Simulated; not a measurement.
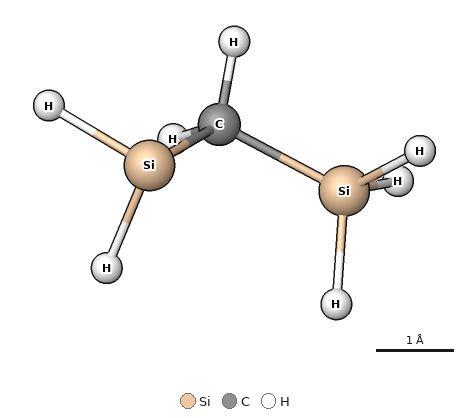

The input geometry (ball-and-stick view, seen at a tilt). Bond lengths as drawn: C–H 1.10 Å, C–Si 1.84 to 1.98 Å and H–Si 1.50 to 1.54 Å.

**Run report: CH$_{7}$Si$_{2}$ (charge −1), single-point calculation**

- system: CH$_{7}$Si$_{2}$, charge −1
- method: RKS r2SCAN-D4/def2-TZVPPD

The geometry comes from this level: PBE0-D4/def2-TZVPD.

## The input
```yaml
crystal:
  periodic: [false, false, false]
  atoms:
    - {symbol: Si, position_ang: [-1.604484, 0.854422, -0.342490]}
    - {symbol: C, position_ang: [0.333666, 0.437439, -0.429376]}
    - {symbol: Si, position_ang: [0.759401, -0.715861, 0.944016]}
    - {symbol: H, position_ang: [-2.078070, -0.428548, -1.052055]}
    - {symbol: H, position_ang: [-1.655576, 1.719757, -1.619171]}
    - {symbol: H, position_ang: [0.646897, 0.025790, -1.394815]}
    - {symbol: H, position_ang: [0.886634, 1.370968, -0.267842]}
    - {symbol: H, position_ang: [-0.141440, -1.907651, 1.012636]}
    - {symbol: H, position_ang: [0.703343, -0.053863, 2.283354]}
    - {symbol: H, position_ang: [2.149631, -1.302458, 0.865744]}
basis:
  gaussian: {orbitals: "def2-TZVPPD.json"}
total_charge: -1
hamiltonian: {xc: r2scan, dispersion: d4}
```

Run on 2 threads of Arm Neoverse V1, 23 GiB of memory available, shared host.

Run as:
```bash
dft run in.yaml --threads 2 --pin off --events-out ev --progress --plain --max-ram 4352MiB
```

## Log
```
Functional definition: r2SCAN
  name "r2SCAN"
  cite "Furness, Kaplan, Ning, Perdew & Sun, J. Phys. Chem. Lett. 11, 8208 (2020) doi:10.1021/acs.jpclett.0c02405"
  cite "Furness, Kaplan, Ning, Perdew & Sun, J. Phys. Chem. Lett. 11, 9248 (2020) doi:10.1021/acs.jpclett.0c03077"
  parent r2scan
  parameter k0 = 0.174
  parameter k1 = 0.065
  parameter a1 = 4.9479
  exchange = r2scan_x(k0 = k0, k1 = k1, a1 = a1)
  correlation = r2scan_c
1197 factors; their error is unknown
mean field evaluation 1: about -16901.3673 eV, gradient 3.8e1 eV
mean field evaluation 2: about -16896.6342 eV, gradient 5.4e1 eV
mean field evaluation 4: about -16904.9556 eV, gradient 2.3e0 eV
mean field evaluation 8: about -16904.9758 eV, gradient 5.1e-2 eV
mean field evaluation 16: about -16904.9392 eV, gradient 7.5e-5 eV
mean field -16904.93920318 eV, -621.2450571375 hartree, gradient 1.8e-5 eV, S^2 0.000000; 0 other end points of the search recorded, 0 dependent functions left out
reference -16904.93922250 eV, -621.2450578475 hartree; 21, 21 occupied and 231, 231 virtual orbitals, 1197 factors
Total energy: -16905.00438259 eV, -621.2474524367 hartree
```

## Results in brief

| quantity | value |
| --- | --- |
| outcome | converged |
| total energy | −16905.0044 eV |
| mean-field energy | −16904.9392 eV |
| dispersion energy | −0.0652 eV |
| SCF solution under orbital rotations | stable |
| wall time | 7.5 s (CPU time 14 s) |
| peak memory | 0.34 GiB |
